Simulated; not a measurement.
**Single-point calculation, with input and output: C$_{2}$H$_{4}$AlB**

C$_{2}$H$_{4}$AlB, computed with RHF-CCSD(T), frozen core/def2-TZVPP.

The geometry is a minimum found at another level. The geometry comes from this level: PBE0-D4/def2-TZVP.

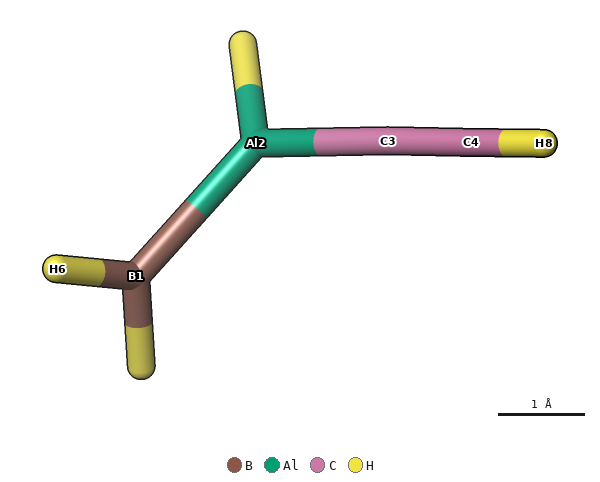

*The input geometry (stick view, seen at a tilt; atoms are numbered from 1 in the order of the input). Sticks mark near contacts.*

**Input**
```yaml
crystal:
  periodic: [false, false, false]
  atoms:
    - {symbol: B, position_ang: [-0.979071, 1.610333, -0.658909]}
    - {symbol: Al, position_ang: [0.732208, 0.397981, -0.379930]}
    - {symbol: C, position_ang: [0.523709, -1.251603, 0.565323]}
    - {symbol: C, position_ang: [0.346948, -2.287409, 1.168443]}
    - {symbol: H, position_ang: [-1.697463, 1.508070, -1.614251]}
    - {symbol: H, position_ang: [-1.310001, 2.455278, 0.125791]}
    - {symbol: H, position_ang: [2.184273, 0.768490, -0.905309]}
    - {symbol: H, position_ang: [0.199398, -3.201151, 1.698841]}
basis:
  gaussian: {orbitals: def2-TZVPP}
correlation: {method: ccsd_t}
```

Machine: 2 threads of Arm Neoverse V2, 23 GiB of memory available, shared host.

Launch command:
```bash
dft run in.yaml --threads 2 --pin off --events-out ev --progress --plain --max-ram 4352MiB
```

**Output**
```
Functional definition: HF
  name "HF"
  cite "Fock, Z. Phys. 61, 126 (1930) doi:10.1007/BF01340294"
  parent pbe
  exchange = exact_x
  correlation = 0
1134 factors; integrals over basis functions are off by at most 1.0e-3 eV
mean field evaluation 1: about -9374.5881 eV, gradient 2.9e1 eV
mean field evaluation 2: about -9374.7947 eV, gradient 2.9e1 eV
mean field evaluation 4: about -9377.4146 eV, gradient 3.1e0 eV
mean field evaluation 8: about -9377.4570 eV, gradient 1.9e-1 eV
mean field evaluation 16: about -9374.5889 eV, gradient 2.9e1 eV
mean field -9377.45738354 eV, -344.6152025763 hartree, gradient 2.8e-6 eV, S^2 0.000000; 0 other end points of the search recorded, 0 dependent functions left out
8 core orbitals not correlated: weight in the atoms' cores, before any rotation towards them, 1.000 or more for the frozen orbitals, at most 0.000 for the correlated occupied ones
reference -9377.45738354 eV, -344.6152025763 hartree; 9, 9 occupied and 174, 174 virtual orbitals, 1134 factors
second order -12.73942940 eV of doubles, -0.00000000 eV of singles
cycle   1  -13.21541785 eV  change   -4.8e-1 eV  update   9.5e-2
cycle   2  -13.67961004 eV  change   -4.6e-1 eV  update   3.1e-2
cycle   3  -13.77026224 eV  change   -9.1e-2 eV  update   1.4e-2
cycle   4  -13.77121173 eV  change   -9.5e-4 eV  update   4.0e-3
cycle   5  -13.77270034 eV  change   -1.5e-3 eV  update   1.4e-3
cycle   6  -13.77294134 eV  change   -2.4e-4 eV  update   5.0e-4
cycle   7  -13.77293345 eV  change    7.9e-6 eV  update   1.9e-4
cycle   8  -13.77299486 eV  change   -6.1e-5 eV  update   8.6e-5
cycle   9  -13.77300101 eV  change   -6.1e-6 eV  update   3.6e-5
cycle  10  -13.77297352 eV  change    2.7e-5 eV  update   1.5e-5
cycle  11  -13.77297052 eV  change    3.0e-6 eV  update   7.1e-6
```

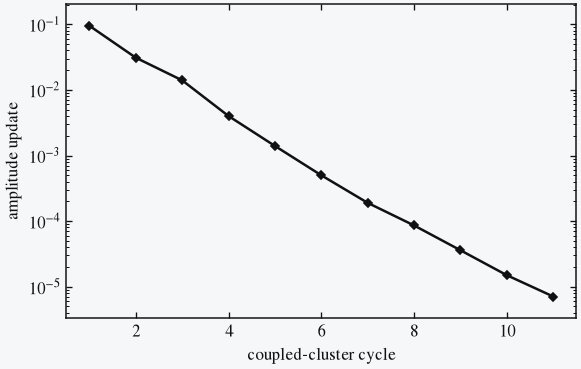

*Convergence of the coupled-cluster equations: amplitude update against the coupled-cluster cycle.*

The residual falls at every step.

```
perturbative correction -0.63470468 eV, -0.0233249667 hartree
Total energy: -9391.86505875 eV, -345.1446748742 hartree
```

**Results in brief**

```csv
quantity,value
outcome,converged
total energy,−9391.8651 eV
mean-field energy,−9377.4574 eV
CCSD correlation,−13.7730 eV
(T) correction,−0.6347 eV
T1 diagnostic,0.013
SCF solution under orbital rotations,stable
wall time,28 s (CPU time 54 s)
peak memory,2 GiB
```
